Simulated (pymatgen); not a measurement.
# Li₂NH: X-ray and neutron lines compared

Li₂NH (space group R3m, No. 160); a = 3.603 Å and c = 9.097 Å (computed by DFT). The two patterns below are simulations from the same structure, for X-rays of 0.6199 Å and neutrons of 1.622 Å (without magnetic scattering). The axis d doesn’t depend on the wavelength, so lines of the same planes stand at the same place.

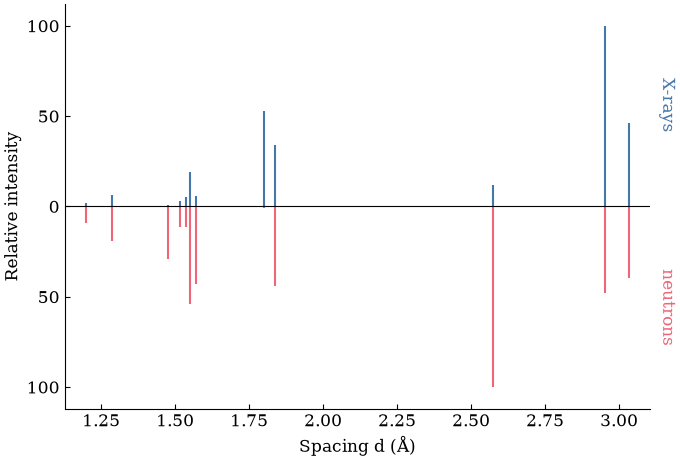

In the range that both cover, (101) (d = 2.952 Å) is the strongest line with X-rays and (012) (d = 2.573 Å) with neutrons. (012) goes from 12 % with X-rays to 100 % with neutrons. (101) goes from 100 % with X-rays to 48 % with neutrons. X-rays scatter from electrons, so N with 7 of them outweighs H with 1, and the atoms' scattering falls off towards small d. Neutrons scatter from nuclei, without such a fall-off, and with scattering lengths that have nothing to do with the number of electrons: 9.4 fm for N, −1.9 fm for Li and −3.7 fm for H. The negative sign of Li and H means a phase opposite to that of the other nuclei. The X-ray pattern was computed with B factors of 2.3 to 2.4 Å², the neutron pattern with B factors of 1.5 to 1.7 Å². Both patterns are scaled to their strongest line in the range shown; lines under about 0.5 % are missing. The run says nothing on whether this crystal structure is the stable one.

Measured cost of the runs behind these results (pymatgen, Li2HN), all on 1 thread of AMD EPYC 9R45 (Zen 5), shared host:

| run | wall time |
| --- | --- |
| X-ray powder pattern | 1 s |
| neutron powder pattern | 1.1 s |
